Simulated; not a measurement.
# Screening in LaNbO4 (C2/c)

How strongly does LaNbO4 (C2/c) screen? Routes: perturbation theory, a sum over states and the RPA step of G0W0.

Main program and level: unnamed code; linear response on LDA, plane waves, PAW.

**1. Starting point**

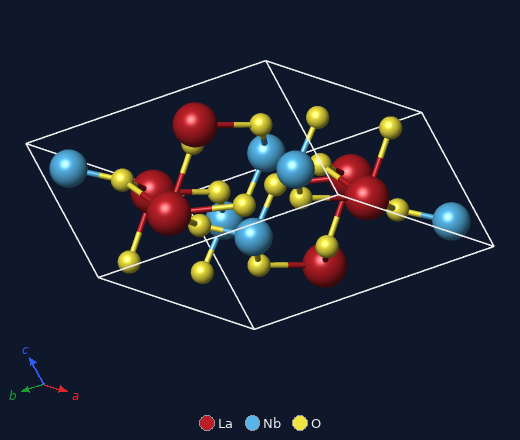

The starting structure, seen from a free direction (lanthanum red, niobium blue, oxygen yellow). This picture shows the conventional cell, with its axes. Some periodic images of atoms are drawn too.

Geometry: measured cell, ions relaxed with LDA. The runs that relaxed it are not among those shown. Spin-orbit coupling is left out unless a step names it. The default PAW set here is soft_2. Its files were made with PBE.

**2. Response to a homogeneous field**

The response to a uniform field gives ε∞, a yardstick for the screening that GW builds on its mesh.

This step: dielectric response by perturbation theory, LDA, plane waves, PAW.

File input.yaml:

```yaml
crystal:
  lattice:
    - [3.6708003299, -5.7595, 0.0]
    - [3.6708003299, 5.7595, 0.0]
    - [-3.4059400324, 0.0, 3.931042379]
  atoms:
    - { symbol: La, position: [0.6299844719, 0.3700155281, 0.25] }
    - { symbol: La, position: [0.3700155281, 0.6299844719, 0.75] }
    - { symbol: Nb, position: [0.1021045416, 0.8978954584, 0.25] }
    - { symbol: Nb, position: [0.8978954584, 0.1021045416, 0.75] }
    - { symbol: O, position: [0.0552478889, 0.6492337013, 0.3415243402] }
    - { symbol: O, position: [0.3507662987, 0.9447521111, 0.1584756598] }
    - { symbol: O, position: [0.9447521111, 0.3507662987, 0.6584756598] }
    - { symbol: O, position: [0.6492337013, 0.0552478889, 0.8415243402] }
    - { symbol: O, position: [0.7953590848, 0.7316029856, 0.8130016407] }
    - { symbol: O, position: [0.2683970144, 0.2046409152, 0.6869983593] }
    - { symbol: O, position: [0.2046409152, 0.2683970144, 0.1869983593] }
    - { symbol: O, position: [0.7316029856, 0.7953590848, 0.3130016407] }
kpoints:
  mp_grid: { grid: [4, 4, 6] }
hamiltonian:
  xc: lda
scf:
  occupations: { method: fixed }
dielectric: {}
```

The run is started by

```bash
$ dft run input.yaml --threads 24 --pin off --max-ram 82944MiB --backend cuda --events-out ev --progress --plain --runs-dir out --devices 1 --max-vram 78GiB
```

Numbers of over 12 decimals in the logs are rounded to 6 here.

The log of the run:

```text
GPUs: using 1 of 1 available (devices: 1).
Engine: dft, aarch64-unknown-linux-gnu
Pseudopotentials: kind: paw
Pseudopotential: La, paw, valence charge 11, recommended cutoff 420 eV (normal), La.paw
Pseudopotential: Nb, paw, valence charge 13, recommended cutoff 420 eV (normal), Nb.paw
Pseudopotential: O, paw, valence charge 6, recommended cutoff 420 eV (normal), O.paw
Functional definition: SPW92
  exchange = slater_x
  correlation = pw_c
[...]
Crystal: 12 atoms, lattice volume = 166.220 Å³
Basis set: ecut = 420 eV, 3257 PW (Γ), exchange–correlation on 96×96×72 points (8 copies of the dense FFT grid, shifted against one another)
Bands: 60, of which v1, the nominal top of the filled ones, is band 48 counted from 1 (47 counted from 0)
Symmetry: 4 space group operations
k-points: 52 of 96 (irreducible under 1 space group operation, time reversal used)
Non-local potential: La, projectors of the file, l = 0: 3, l = 1: 2, l = 2: 2, l = 3: 3
Non-local potential: Nb, projectors of the file, l = 0: 3, l = 1: 2, l = 2: 2, l = 3: 1
Non-local potential: O, projectors of the file, l = 0: 2, l = 1: 2, l = 2: 1
PAW form: soft (Blöchl's): semilocal exchange-correlation on the pseudo side does not see the compensation charge
PAW frozen core: La, regenerated for the run's functional, and the local potential with it (the file was generated under x = pbe(κ = 0.804, μ = 0.219515), c = pbe(β = 0.066725))
PAW frozen core: Nb, regenerated for the run's functional, and the local potential with it (the file was generated under x = pbe(κ = 0.804, μ = 0.219515), c = pbe(β = 0.066725))
PAW frozen core: O, regenerated for the run's functional, and the local potential with it (the file was generated under x = pbe(κ = 0.804, μ = 0.219515), c = pbe(β = 0.066725))
PAW one-centre angular grid: La, 590 points (default); XC on 64 Gauss nodes
PAW one-centre angular grid: Nb, 590 points (default); XC on 64 Gauss nodes
PAW one-centre angular grid: O, 110 points (default); XC on 64 Gauss nodes
Initial density: superposition of atomic densities (neutral atoms: chi_scale 0, normalization atom), corrected by the library's trained network
Initial wavefunctions: pseudopotential atomic-orbital guess
[...]
Functional: x = slater, c = lda
SCF iter   1: F=—  HF=-25497.947173 eV  |F-HF|=—  |Δ(HF+E_count)|=         —  Δρ=1.75e-2  dr2=4.78e-1  ethr=1.77e-3  ⟨swp⟩=4.5  Hψ=10618  notcnv=0  defer=497
preconditioner: auto → Resta (q_TF=auto, 2.490 Å⁻¹)  ε∞=5.9  [insulator: Δε(μ)=3.434 eV  Ē_g=11.340 eV  n_scr=36 (ndim 8)  ℏωp=25.1 eV  f_vac=0.028  ε∞_Penn≈5.9]
SCF iter   2: F=—  HF=-25497.853361 eV  |F-HF|=—  |Δ(HF+E_count)|=   9.38e-2  Δρ=6.69e-3  dr2=5.16e-2  ethr=4.97e-4  ⟨swp⟩=2.6  Hψ=5675  notcnv=0  defer=506
SCF iter   3: F=—  HF=-25497.843383 eV  |F-HF|=—  |Δ(HF+E_count)|=   9.98e-3  Δρ=2.49e-3  dr2=6.32e-3  ethr=5.37e-5  ⟨swp⟩=2.1  Hψ=4063  notcnv=0  defer=519
SCF iter   4: F=—  HF=-25497.842102 eV  |F-HF|=—  |Δ(HF+E_count)|=   1.28e-3  Δρ=7.54e-4  dr2=9.39e-4  ethr=6.59e-6  ⟨swp⟩=2.9  Hψ=4062  notcnv=0  defer=520
SCF iter   5: F=—  HF=-25497.841849 eV  |F-HF|=—  |Δ(HF+E_count)|=   2.53e-4  Δρ=3.08e-4  dr2=1.60e-4  ethr=9.78e-7  ⟨swp⟩=2.0  Hψ=4365  notcnv=0  defer=520
SCF iter   6: F=—  HF=-25497.841831 eV  |F-HF|=—  |Δ(HF+E_count)|=   1.72e-5  Δρ=8.44e-5  dr2=1.38e-5  ethr=1.66e-7  ⟨swp⟩=2.0  Hψ=3857  notcnv=0  defer=488
[...]
SCF iter   8: F=—  HF=-25497.842035 eV  |F-HF|=—  |Δ(HF+E_count)|=   2.08e-7  Δρ=2.91e-6  dr2=2.03e-8  ethr=5.77e-10  ⟨swp⟩=2.3  Hψ=4711  notcnv=0  defer=463
SCF iter   9: F=—  HF=-25497.842035 eV  |F-HF|=—  |Δ(HF+E_count)|=   6.89e-9  Δρ=7.66e-7  dr2=1.22e-9  ethr=2.11e-11  ⟨swp⟩=2.2  Hψ=4708  notcnv=0  defer=463
SCF iter  10: F=-25497.842035 eV  HF=-25497.842035 eV  |F-HF|=3.64e-11  |Δ(HF+E_count)|=  1.93e-10  Δρ=2.04e-7  dr2=9.54e-11  ethr=1.00e-12  ⟨swp⟩=13.2  Hψ=15368  notcnv=0
SCF 1 converged in 10 iterations: F = -25497.842035 eV  dr2 = 9.54e-11
  greatest PAW one-centre occupation: 0.997 electrons in one spin orbital (limit 2), on the Nb atom at site 3 (counted from 0), in its partial waves of l = 0
the response reads at least the filled bands of the reference SCF and the lowest empty band at each k-point, and that SCF's band table does not vouch for those bands. The notice of the band table in this run's record says why
[...]
NSCF: frozen V_eff on 1 k-points
[...]
NSCF: frozen V_eff on 1 k-points
[...]
NSCF: frozen V_eff on 1 k-points
[...]
NSCF: frozen V_eff on 1 k-points
[...]
DFPT response loops at Γ: preconditioner auto → Resta (q_TF=auto, 2.490 Å⁻¹)  ε∞=4.0 (no band partly filled); β = 1.00, the filter's whole step (`scf.mixing.beta` (0.50) is not read by the response loops at its default; to damp them type it under 1.00, their step now; it binds the ground state too); Broyden in place of MSR1
SCF converged after 10 iterations
Free energy (F): -25497.842035 eV
Harris-Foulkes:  -25497.842035 eV  (|F-HF|=3.64e-11)
Internal energy: -25497.842035 eV  (E = F + TS)
E sigma→0 (E₀):  -25497.842035 eV
Fermi energy:    8.625206 eV
--- Per-component energies (eV) ---
  E_band       = -379.800082
  E_kinetic    = 2565.125387
  E_local      = -5495.328082  (includes V_loc(G=0)·N_el)
  E_nonlocal   = 839.084900
  E_hartree    = 1913.188071
  E_xc         = -1206.189844
  E_vxc        = -1466.594664  (∫ρ·V_xc dr)
  E_paw        = -17593.014155  (= ΣΔE_a)
  E_vpaw       = -648.483769  (= ΣTr[D̂ρ^β])
  E_aug_tail   = 0.019867  (compensation charges beyond the density's cutoff)
  E_ewald      = -6523.000373
  E_core_change = 2.272193  (= ΣΔE_core)
  E_smearing   = -0.000000  (= −TS)
  E_closure    = -0.000000  (closes the sum)
  Σ components = -25497.842035   (vs F -25497.842035, Δ=0.00e0)
--- Band table (eV; the first three rows and the last of 52) ---
  k-point 0: bands = [... 44 lower, 8.0311, 8.0916, 8.3170, 8.6252, 12.6346, 12.6821, 12.9322, 13.1954, ... 8 higher]
  k-point 1: bands = [... 44 lower, 8.0572, 8.1450, 8.3631, 8.3794, 12.5400, 12.7576, 13.0912, 13.1696, ... 8 higher]
  k-point 2: bands = [... 44 lower, 7.8914, 7.9072, 8.2274, 8.2757, 12.3645, 12.6737, 13.0550, 13.1087, ... 8 higher]
  k-point 51: bands = [... 44 lower, 8.1825, 8.1825, 8.2900, 8.2900, 12.5687, 12.5687, 13.1123, 13.1123, ... 8 higher]
--- Dielectric response (ions clamped): 3 representative field directions + reference, on 52 of 96 k-points (Σ response iterations 31) ---
  k mesh reduced under 1 symmetry operation, with k and −k counted as one. Each operation leaves every solved perturbation unchanged. A smaller set is not considered because the run solves the response to a homogeneous field
  ε∞ (high-frequency dielectric tensor):
        4.998941     0.000000    -0.199071
        0.000000     4.622574    -0.000000
       -0.199071    -0.000000     4.878623
  Born effective charges Z* (e; rows j = field, columns β = displacement):
    site 0:
         4.86465    0.00000    0.04898
        -0.00000    4.31833   -0.00000
         0.52324   -0.00000    4.60991
    site 1:
         4.86465    0.00000    0.04898
        -0.00000    4.31833   -0.00000
         0.52324   -0.00000    4.60991
    site 2:
         5.59099    0.00000   -0.67107
        -0.00000    5.05908   -0.00000
        -1.16132   -0.00000    5.46858
    site 3:
         5.59099    0.00000   -0.67107
        -0.00000    5.05908   -0.00000
        -1.16132   -0.00000    5.46858
    site 4:
        -3.45056   -1.09583    0.42126
        -1.00085   -2.57455    0.67193
         0.45500    0.60628   -1.42623
    site 5:
        -3.45056    1.09583    0.42126
         1.00085   -2.57455   -0.67193
         0.45500   -0.60628   -1.42623
    site 6:
        -3.45056   -1.09583    0.42126
        -1.00085   -2.57455    0.67193
         0.45500    0.60628   -1.42623
    site 7:
        -3.45056    1.09583    0.42126
         1.00085   -2.57455   -0.67193
         0.45500   -0.60628   -1.42623
    site 8:
        -1.77726    0.00598   -0.11021
         0.11065   -2.11415    0.68003
        -0.13596    0.68774   -3.61301
    site 9:
        -1.77726   -0.00598   -0.11021
        -0.11065   -2.11415   -0.68003
        -0.13596   -0.68774   -3.61301
    site 10:
        -1.77726    0.00598   -0.11021
         0.11065   -2.11415    0.68003
        -0.13596    0.68774   -3.61301
    site 11:
        -1.77726   -0.00598   -0.11021
        -0.11065   -2.11415   -0.68003
        -0.13596   -0.68774   -3.61301
  Z* charge neutrality: 1.620e-5 e pre-enforcement
  k-mesh period / interband length: 25.2 Å / 1.16 Å = 21.78 at k = (-0.5000, -0.5000, 0.0000), direct gap 3.820 eV — 14 or more, which is no proof of convergence
```

Elapsed: 8.4 s, on 1 × NVIDIA GB200 (shared by 2 runs) with 24 threads of Arm Neoverse V2, shared host; peak memory 2.4 GiB; 97 s of CPU time.

One over ε∞ averages 0.21, somewhat under the quarter of exact exchange in PBE0.

High-frequency dielectric tensor:

```
 5.00  0.00 -0.20
 0.00  4.62  0.00
-0.20  0.00  4.88
```

Born effective charge (e), principal values of the symmetric part by kind of site:

| atom | atoms with these values | low | middle | high | mean |
| --- | --- | --- | --- | --- | --- |
| La1 | 2 | 4.32 | 4.42 | 5.05 | 4.60 |
| Nb3 | 2 | 4.61 | 5.06 | 6.45 | 5.37 |
| O5 | 4 | -4.33 | -1.98 | -1.14 | -2.48 |
| O9 | 4 | -3.89 | -1.85 | -1.77 | -2.50 |

In full for La1:

```
4.86 0.00 0.05
0.00 4.32 0.00
0.52 0.00 4.61
```

**3. Independent-particle spectrum**

The independent-particle spectrum shows where the oscillator strength lies, before excitons and local fields.

This step: independent-particle optics on LDA, plane waves, PAW.

input.yaml: that of step 2 with these lines changed.

```diff
@@ -19,3 +19,3 @@
 kpoints:
-  mp_grid: { grid: [4, 4, 6] }
+  mp_grid: { grid: [6, 6, 6] }
 hamiltonian:
@@ -24,2 +24,4 @@
   occupations: { method: fixed }
-dielectric: {}
+  n_extra_bands: 113
+output:
+  optics: { e_range: [0, 25], de: 0.1, sigma: 0.2 }
```

The log of the run:

```text
[...]
GPUs: using 1 of 1 available (devices: 1).
[...]
concurrent solve slots: 23 of 24 are kept, ahead of what memory takes: no pass of the eigensolver takes more rounds on 23
[...]
Crystal: 12 atoms, lattice volume = 166.220 Å³
Basis set: ecut = 420 eV, 3257 PW (Γ)
Bands: 161, of which v1, the nominal top of the filled ones, is band 48 counted from 1 (47 counted from 0)
Symmetry: 4 space group operations
[...]
k-points: 68 of 216
[...]
SCF iter   1: F=—  HF=-25497.948214 eV  |F-HF|=—  |Δ(HF+E_count)|=         —  Δρ=1.75e-2  dr2=4.76e-1  ethr=1.77e-3  ⟨swp⟩=4.0  Hψ=37404  notcnv=0  defer=7417
[...]
SCF iter   6: F=—  HF=-25497.842307 eV  |F-HF|=—  |Δ(HF+E_count)|=   2.99e-4  Δρ=8.62e-5  dr2=6.09e-6  ethr=3.91e-7  ⟨swp⟩=2.0  Hψ=5164  notcnv=0  defer=7400
[...]
SCF iter   9: F=—  HF=-25497.842497 eV  |F-HF|=—  |Δ(HF+E_count)|=   3.56e-9  Δρ=4.39e-7  dr2=2.84e-10  ethr=4.85e-12  ⟨swp⟩=2.0  Hψ=6536  notcnv=0  defer=7398
[...]
SCF iter  11: F=-25497.842497 eV  HF=-25497.842497 eV  |F-HF|=3.64e-12  |Δ(HF+E_count)|=  3.64e-12  Δρ=1.71e-8  dr2=4.09e-13  ethr=1.00e-12  ⟨swp⟩=12.3  Hψ=81795  notcnv=0
SCF 1 converged in 11 iterations: F = -25497.842497 eV  dr2 = 4.09e-13
[...]
SCF converged after 11 iterations
[...]
k-point 1: bands = [... 44 lower, 8.0572, 8.1450, 8.3631, 8.3794, 12.5400, 12.7576, 13.0912, 13.1696, ... 11 higher]
  k-point 2: bands = [... 44 lower, 7.8914, 7.9072, 8.2274, 8.2757, 12.3645, 12.6737, 13.0550, 13.1087, ... 11 higher]
  k-point 67: bands = [... 44 lower, 8.1825, 8.1825, 8.2901, 8.2901, 12.5687, 12.5687, 13.1123, 13.1123, ... 11 higher]
```

Elapsed: 9.4 s, on 1 × NVIDIA GB200 (shared by 2 runs) with 24 threads; peak memory 6.2 GiB.

This step gave:

| Property | Result |
| --- | --- |
| ε∞ without local fields (xx, yy, zz) | 5.502, 5.114, 5.401 |
| electrons in the f-sum (xx, yy, zz) | 71.63, 71.68, 71.83 |
| bands in the explicit sum (the static value is completed to all bands) | 161 |

The sum gives ε∞ = 5.50, 5.11 and 5.40 without local fields.

The ε₂ has structure finer than the step of the table below, so its rows give means over 1 eV, whole bins alone (the curve runs from 0 to 25 eV). Peaks (eV: height): xx 4.8: 7.07, 8.3: 7.98, 19.9: 2.45; yy 5.0: 5.88, 8.6: 6.94, 21.0: 2.60; zz 5.3: 6.91, 7.9: 7.86, 19.6: 2.50.

Independent particles, no local fields, Gaussian width 0.2 eV. ε₂ against photon energy; means over each step:

```
photon energy (eV)      xx     yy      zz
                 3  8.3e-5      0  5.0e-4
                 4    1.59  0.686    1.50
                 5    6.21   5.16    5.65
                 6    5.41   4.83    5.37
                 7    5.57   5.37    6.52
                 8    7.35   6.13    7.33
                 9    6.52   6.46    5.06
                10    4.46   4.64    4.06
                11    2.63   3.01    2.73
                12    1.54   1.77    1.67
                13   0.979   1.21    1.14
                14    1.04  0.912   0.897
                15    1.04  0.907   0.933
                16    1.02   1.06    1.10
                17    1.28   1.46    1.34
                18    1.70   1.64    1.84
                19    1.81   1.73    2.18
                20    2.30   2.25    2.36
                21    1.90   2.36    1.93
                22    1.95   2.30    2.05
                23    1.68   1.25    1.54
                24   0.886  0.912   0.869
```

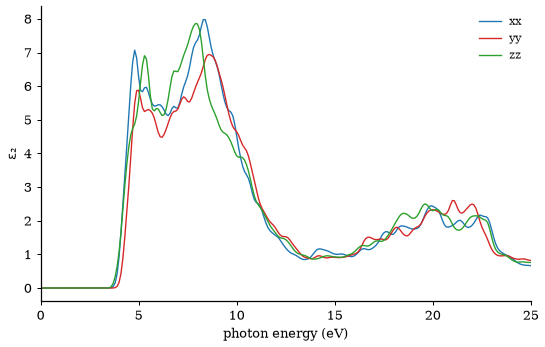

ε₂, plotted against photon energy.

The loss function has structure finer than the step of the table below, so its rows give means over 2.5 eV, whole bins alone (the curve runs from 0 to 25 eV). Peaks (eV: height): xx 13.30: 1.11; yy 13.50: 1.07; zz 13.20: 0.984.

Independent particles, no local fields, Gaussian width 0.2 eV. Table of loss function by photon energy; means over each step:

| photon energy (eV) | xx | yy | zz |
| --- | --- | --- | --- |
| 2.5 | 4.6e-5 | 3.4e-6 | 1.4e-4 |
| 5.0 | 0.0660 | 0.0602 | 0.0617 |
| 7.5 | 0.114 | 0.118 | 0.121 |
| 10.0 | 0.215 | 0.211 | 0.250 |
| 12.5 | 0.729 | 0.673 | 0.704 |
| 15.0 | 0.603 | 0.588 | 0.555 |
| 17.5 | 0.372 | 0.374 | 0.329 |
| 20.0 | 0.424 | 0.368 | 0.417 |
| 22.5 | 0.548 | 0.584 | 0.565 |

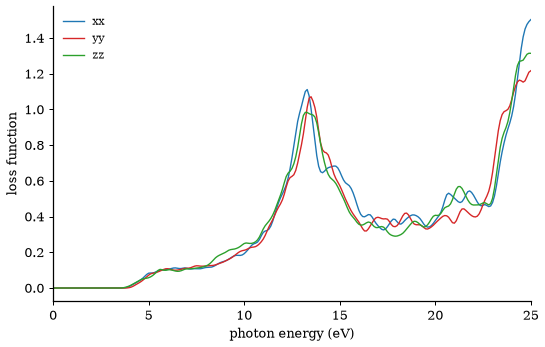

Loss function against photon energy.

[end of part 1 of 2]

[Paths, hosts, dates, memory and timing lines, banners, echoed tables and standing remarks are left out of the program output.]

[Logs are printed without paths, hosts, clocks, repeated set-up lines and the standing remarks that a program may print on its own settings, such as how far it seeks lower states.]

[Runs of the session that timed out or met a known fault of the program may be left out.]

[Cells called generated may have been cut or substituted from an entry of the Crystallography Open Database or the Materials Project.]

[Hosts, paths, dates, database ids (printed as entryN), source tags and the programs' standing remarks are cut or masked in the printed files.]
